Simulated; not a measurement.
Run report: GeF4, molecular dynamics (part 1 of 2)

System: GeF4, SMILES [F][Ge]([F])([F])[F].
Method: RKS revPBE/6-31G*.

The geometry comes from this level: PBE0-D4/def2-TZVP. Figures and captions count atoms from 1; the log counts them from 0 in places.

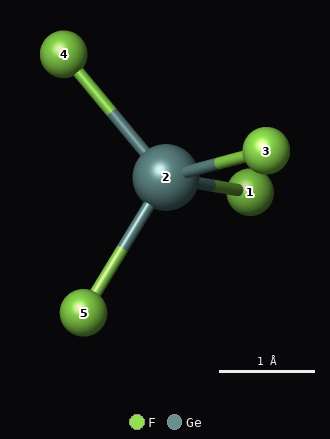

Fig. 1: The structure as given in the input (ball-and-stick view, seen at a tilt; atoms are numbered from 1 in the order of the input). Sticks mark near contacts. Bond lengths as drawn: F–Ge 1.69 Å.

### Input file
```yaml
crystal:
  periodic: [false, false, false]
  atoms:
    - {symbol: F, position_ang: [-0.444548, 0.080744, 1.618207]}
    - {symbol: Ge, position_ang: [0.009980, -0.014740, -0.008280]}
    - {symbol: F, position_ang: [1.288075, -1.110397, -0.173147]}
    - {symbol: F, position_ang: [-1.306127, -0.540607, -0.931588]}
    - {symbol: F, position_ang: [0.502519, 1.511299, -0.546592]}
basis:
  gaussian: {orbitals: "6-31G*"}
hamiltonian: {xc: {name: revPBE}}
md: {timestep: 1 fs, n_steps: 30, ensemble: nvt_langevin, temperature: 1000, initial_velocities: maxwell_boltzmann, friction: 0.01, seed: 331}
```

Command:
```bash
dft run in.yaml --threads 4 --pin off --events-out ev --progress --plain --max-ram 10444MiB
```

### Log
```
Functional definition: revPBE
  name "revPBE"
  cite "Zhang & Yang, Phys. Rev. Lett. 80, 890 (1998) doi:10.1103/PhysRevLett.80.890"
  cite "Perdew, Burke & Ernzerhof, Phys. Rev. Lett. 77, 3865 (1996) doi:10.1103/PhysRevLett.77.3865"
  parameter kappa = 1.245
  parameter beta = 0.06672455060314922
  exchange = pbe_x(kappa = kappa, mu = beta*pi^2/3)
  correlation = pbe_c(beta = beta)
867 factors; their error is unknown
mean field evaluation 1: about -67368.0256 eV, gradient 6.0e1 eV
mean field evaluation 2: about -67352.1486 eV, gradient 1.2e2 eV
mean field evaluation 4: about -67373.2171 eV, gradient 1.9e0 eV
mean field evaluation 8: about -67373.1858 eV, gradient 1.5e-2 eV
mean field -67373.18582198 eV, -2475.9189117722 hartree, gradient 2.4e-5 eV, S^2 0.000000; 0 other end points of the search recorded, 0 dependent functions left out
the calculation of the forces begins
reference -67373.18587444 eV, -2475.9189137000 hartree; 34, 34 occupied and 61, 61 virtual orbitals, 867 factors
md step     0: t =     0.00 fs  T =   800.0 K  F+E_penalty+E_count = -67373.18582198 eV  E_kin = 0.517040 eV  (24 SCF iters)
these checks for a lower state are left out or cut short: starts, cluster_reference, orbital_swaps, neighbouring_geometries, increment
867 factors; their error is unknown
mean field evaluation 16: about -67373.1810 eV, gradient 2.3e-3 eV
mean field -67373.14654778 eV, -2475.9174684720 hartree, gradient 5.0e-5 eV, S^2 0.000000; 0 other end points of the search recorded, 0 dependent functions left out
the calculation of the forces begins
reference -67373.14660021 eV, -2475.9174703987 hartree; 34, 34 occupied and 61, 61 virtual orbitals, 867 factors
md step     1: t =     1.00 fs  T =   764.7 K  F+E_penalty+E_count = -67373.14654778 eV  E_kin = 0.494228 eV  (25 SCF iters)
[... from here on the SCF iterations and repeated set-up lines of each step are left out, up to the last step ...]
md step     2: t =     2.00 fs  T =   770.6 K  F+E_penalty+E_count = -67373.10215180 eV  E_kin = 0.498053 eV  (24 SCF iters)
md step     3: t =     3.00 fs  T =   773.7 K  F+E_penalty+E_count = -67373.05654522 eV  E_kin = 0.500021 eV  (26 SCF iters)
md step     4: t =     4.00 fs  T =   758.3 K  F+E_penalty+E_count = -67373.01581542 eV  E_kin = 0.490073 eV  (26 SCF iters)
md step     5: t =     5.00 fs  T =   836.5 K  F+E_penalty+E_count = -67372.97887573 eV  E_kin = 0.540644 eV  (26 SCF iters)
md step     6: t =     6.00 fs  T =   826.5 K  F+E_penalty+E_count = -67372.94332422 eV  E_kin = 0.534196 eV  (25 SCF iters)
md step     7: t =     7.00 fs  T =   687.4 K  F+E_penalty+E_count = -67372.91607541 eV  E_kin = 0.444262 eV  (25 SCF iters)
md step     8: t =     8.00 fs  T =   705.5 K  F+E_penalty+E_count = -67372.90659250 eV  E_kin = 0.455991 eV  (23 SCF iters)
md step     9: t =     9.00 fs  T =   728.7 K  F+E_penalty+E_count = -67372.91595857 eV  E_kin = 0.470935 eV  (24 SCF iters)
md step    10: t =    10.00 fs  T =   804.4 K  F+E_penalty+E_count = -67372.93456789 eV  E_kin = 0.519877 eV  (25 SCF iters)
md step    11: t =    11.00 fs  T =   823.3 K  F+E_penalty+E_count = -67372.95744023 eV  E_kin = 0.532101 eV  (25 SCF iters)
md step    12: t =    12.00 fs  T =   818.5 K  F+E_penalty+E_count = -67372.98554287 eV  E_kin = 0.529009 eV  (25 SCF iters)
md step    13: t =    13.00 fs  T =   866.1 K  F+E_penalty+E_count = -67373.01351553 eV  E_kin = 0.559730 eV  (25 SCF iters)
md step    14: t =    14.00 fs  T =   857.7 K  F+E_penalty+E_count = -67373.03664445 eV  E_kin = 0.554324 eV  (25 SCF iters)
md step    15: t =    15.00 fs  T =   834.9 K  F+E_penalty+E_count = -67373.05495505 eV  E_kin = 0.539608 eV  (25 SCF iters)
md step    16: t =    16.00 fs  T =   900.0 K  F+E_penalty+E_count = -67373.07020518 eV  E_kin = 0.581701 eV  (25 SCF iters)
md step    17: t =    17.00 fs  T =   729.0 K  F+E_penalty+E_count = -67373.08021713 eV  E_kin = 0.471176 eV  (25 SCF iters)
md step    18: t =    18.00 fs  T =   764.0 K  F+E_penalty+E_count = -67373.08559896 eV  E_kin = 0.493788 eV  (25 SCF iters)
md step    19: t =    19.00 fs  T =   736.8 K  F+E_penalty+E_count = -67373.08568508 eV  E_kin = 0.476182 eV  (26 SCF iters)
md step    20: t =    20.00 fs  T =   745.1 K  F+E_penalty+E_count = -67373.07763391 eV  E_kin = 0.481535 eV  (25 SCF iters)
md step    21: t =    21.00 fs  T =   741.1 K  F+E_penalty+E_count = -67373.06017084 eV  E_kin = 0.478989 eV  (26 SCF iters)
md step    22: t =    22.00 fs  T =   694.2 K  F+E_penalty+E_count = -67373.03297539 eV  E_kin = 0.448671 eV  (26 SCF iters)
md step    23: t =    23.00 fs  T =   562.9 K  F+E_penalty+E_count = -67373.00138434 eV  E_kin = 0.363786 eV  (25 SCF iters)
md step    24: t =    24.00 fs  T =   565.4 K  F+E_penalty+E_count = -67372.96719456 eV  E_kin = 0.365388 eV  (26 SCF iters)
md step    25: t =    25.00 fs  T =   489.5 K  F+E_penalty+E_count = -67372.92980765 eV  E_kin = 0.316379 eV  (27 SCF iters)
md step    26: t =    26.00 fs  T =   416.3 K  F+E_penalty+E_count = -67372.89448660 eV  E_kin = 0.269060 eV  (27 SCF iters)
md step    27: t =    27.00 fs  T =   382.0 K  F+E_penalty+E_count = -67372.86512373 eV  E_kin = 0.246860 eV  (27 SCF iters)
md step    28: t =    28.00 fs  T =   363.4 K  F+E_penalty+E_count = -67372.83894801 eV  E_kin = 0.234878 eV  (27 SCF iters)
md step    29: t =    29.00 fs  T =   351.7 K  F+E_penalty+E_count = -67372.81691363 eV  E_kin = 0.227289 eV  (27 SCF iters)
these checks for a lower state are left out or cut short: starts, cluster_reference, orbital_swaps, neighbouring_geometries, increment
867 factors; their error is unknown
mean field -67372.80166590 eV, -2475.9047942967 hartree, gradient 7.5e-5 eV, S^2 0.000000; 0 other end points of the search recorded, 0 dependent functions left out
the calculation of the forces begins
reference -67372.80171854 eV, -2475.9047962312 hartree; 34, 34 occupied and 61, 61 virtual orbitals, 867 factors
867 factors; their error is unknown
mean field evaluation 192: about -67372.8017 eV, gradient 1.0e-1 eV
mean field -67372.80166590 eV, -2475.9047942967 hartree, gradient 7.5e-5 eV, S^2 0.000000; 1 other end points of the search recorded, 0 dependent functions left out
the calculation of the forces begins
reference -67372.80171854 eV, -2475.9047962312 hartree; 34, 34 occupied and 61, 61 virtual orbitals, 867 factors
md step    30: t =    30.00 fs  T =   352.2 K  F+E_penalty+E_count = -67372.80166590 eV  E_kin = 0.227617 eV  (27 SCF iters)
```

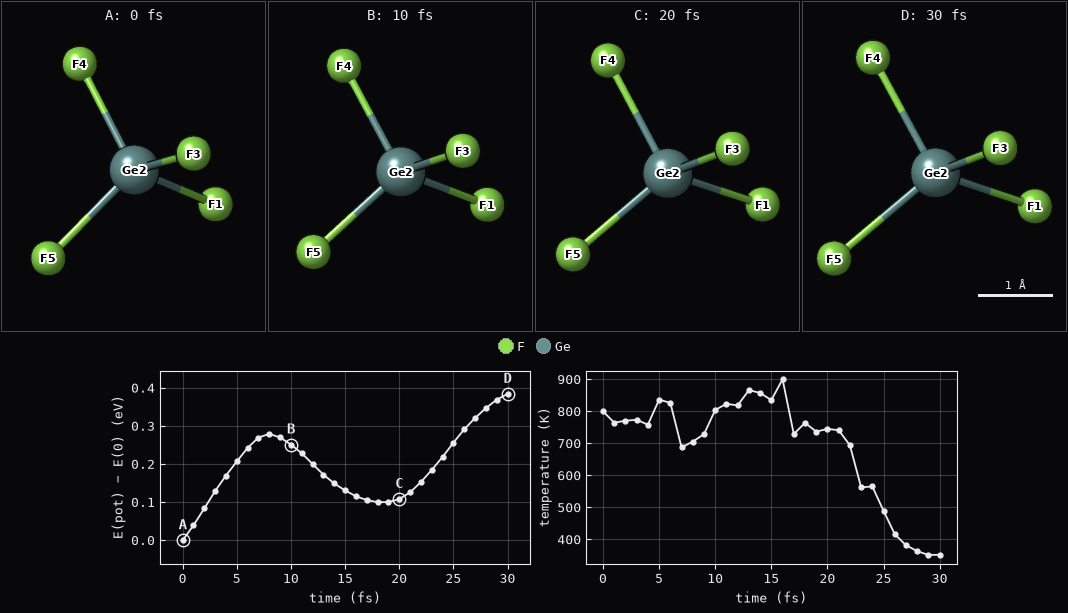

Fig. 2: Frames of the molecular dynamics (ball-and-stick, seen at a tilt) above the curves, on which the letters mark them. The trajectory kept here has 31 frames over 30 fs. The temperature starts at 800 K, ranges from 352 to 900 K and averages 602 K over the second half. The potential energy ends 0.384 eV above its first value. After an unweighted best fit of the last frame on the first, the root-mean-square displacement is 0.17 Å.

```
Total energy: -67372.80171854 eV, -2475.9047962312 hartree
Atom 0 at    -0.193394    -0.047167     1.805480 Å, force    -0.233876     0.496983    -1.590974 eV/Å
Atom 1 at    -0.006189     0.002268     0.028914 Å, force    -0.497603    -0.066753    -1.156543 eV/Å
Atom 2 at     1.286896    -1.151850    -0.165559 Å, force    -0.079768     0.540873    -0.097709 eV/Å
Atom 3 at    -1.315940    -0.715697    -0.998156 Å, force     1.111012     0.908998     1.454427 eV/Å
Atom 4 at     0.307693     1.604488    -0.785627 Å, force    -0.299765    -1.880102     1.390799 eV/Å
Dipole moment:    -0.027822     0.109858     0.104728 e Å
```

### Trajectory as extended XYZ (Å, eV, eV/Å), 31 frames, from step=0 to step=30
```
5
Properties=species:S:1:pos:R:3:forces:R:3 step=0 time_fs=0.0 energy=-67373.18582 temperature=800.0
F    -0.4445    0.0807    1.6182   -0.3262   0.0685   1.1671
Ge    0.0100   -0.0147   -0.0083    0.0000   0.0000   0.0000
F     1.2881   -1.1104   -0.1731    0.9171  -0.7862  -0.1183
F    -1.3061   -0.5406   -0.9316   -0.9444  -0.3773  -0.6625
F     0.5025    1.5113   -0.5466    0.3534   1.0950  -0.3863
5
Properties=species:S:1:pos:R:3:forces:R:3 step=1 time_fs=1.0 energy=-67373.14655 temperature=764.7
F    -0.4332    0.0778    1.6160   -0.4073   0.0851   1.4158
Ge    0.0091   -0.0128   -0.0070    0.0523  -0.2745   0.0218
F     1.2831   -1.1085   -0.1738    1.0215  -0.8579  -0.1335
F    -1.2972   -0.5390   -0.9323   -1.1579  -0.4622  -0.7822
F     0.4893    1.5035   -0.5464    0.4914   1.5095  -0.5219
5
Properties=species:S:1:pos:R:3:forces:R:3 step=2 time_fs=2.0 energy=-67373.10215 temperature=770.6
F    -0.4223    0.0745    1.6153   -0.4739   0.0992   1.6202
Ge    0.0078   -0.0113   -0.0056    0.1134  -0.5403   0.0879
F     1.2782   -1.1072   -0.1738    1.1157  -0.9203  -0.1475
F    -1.2883   -0.5375   -0.9331   -1.3774  -0.5523  -0.9066
F     0.4756    1.4961   -0.5471    0.6222   1.9137  -0.6540
5
Properties=species:S:1:pos:R:3:forces:R:3 step=3 time_fs=3.0 energy=-67373.05654 temperature=773.7
F    -0.4120    0.0700    1.6157   -0.5297   0.1149   1.7909
Ge    0.0064   -0.0098   -0.0040    0.2038  -0.7754   0.1717
F     1.2741   -1.1061   -0.1723    1.1914  -0.9631  -0.1597
F    -1.2791   -0.5369   -0.9342   -1.5983  -0.6455  -1.0346
F     0.4614    1.4900   -0.5494    0.7328   2.2692  -0.7682
5
Properties=species:S:1:pos:R:3:forces:R:3 step=4 time_fs=4.0 energy=-67373.01582 temperature=758.3
F    -0.4020    0.0643    1.6174   -0.5712   0.1307   1.9105
Ge    0.0054   -0.0078   -0.0023    0.2971  -1.0129   0.2642
F     1.2715   -1.1055   -0.1694    1.2304  -0.9697  -0.1694
F    -1.2701   -0.5375   -0.9356   -1.7798  -0.7249  -1.1389
F     0.4468    1.4859   -0.5524    0.8236   2.5769  -0.8665
5
Properties=species:S:1:pos:R:3:forces:R:3 step=5 time_fs=5.0 energy=-67372.97888 temperature=836.5
F    -0.3920    0.0583    1.6208   -0.5944   0.1449   1.9622
Ge    0.0048   -0.0054   -0.0007    0.3322  -1.3250   0.3870
F     1.2696   -1.1057   -0.1658    1.2409  -0.9494  -0.1766
F    -1.2624   -0.5391   -0.9378   -1.8952  -0.7795  -1.1970
F     0.4317    1.4819   -0.5558    0.9166   2.9090  -0.9756
5
Properties=species:S:1:pos:R:3:forces:R:3 step=6 time_fs=6.0 energy=-67372.94332 temperature=826.5
F    -0.3818    0.0515    1.6242   -0.6173   0.1622   2.0160
Ge    0.0040   -0.0027    0.0011    0.3317  -1.6880   0.4677
F     1.2679   -1.1064   -0.1622    1.2318  -0.9108  -0.1824
F    -1.2563   -0.5421   -0.9401   -1.9503  -0.8092  -1.2114
F     0.4166    1.4776   -0.5605    1.0041   3.2458  -1.0899
5
Properties=species:S:1:pos:R:3:forces:R:3 step=7 time_fs=7.0 energy=-67372.91608 temperature=687.4
F    -0.3722    0.0442    1.6276   -0.6353   0.1820   2.0589
Ge    0.0034    0.0003    0.0030    0.3198  -2.0394   0.4938
F     1.2667   -1.1075   -0.1592    1.1954  -0.8485  -0.1844
F    -1.2517   -0.5457   -0.9426   -1.9483  -0.8128  -1.1847
F     0.4031    1.4743   -0.5668    1.0683   3.5187  -1.1836
5
Properties=species:S:1:pos:R:3:forces:R:3 step=8 time_fs=8.0 energy=-67372.90659 temperature=705.5
F    -0.3637    0.0366    1.6325   -0.6338   0.2008   2.0219
Ge    0.0030    0.0037    0.0048    0.2416  -2.3545   0.4912
F     1.2664   -1.1085   -0.1567    1.1384  -0.7700  -0.1835
F    -1.2495   -0.5498   -0.9465   -1.8487  -0.7723  -1.0865
F     0.3913    1.4728   -0.5742    1.1025   3.6959  -1.2431
```

A run of the calculation behind this (5 atoms in its input) took 11 s on 4 threads of Intel Xeon 6975P-C. The host was shared, so the time is rough. The program was a development build.
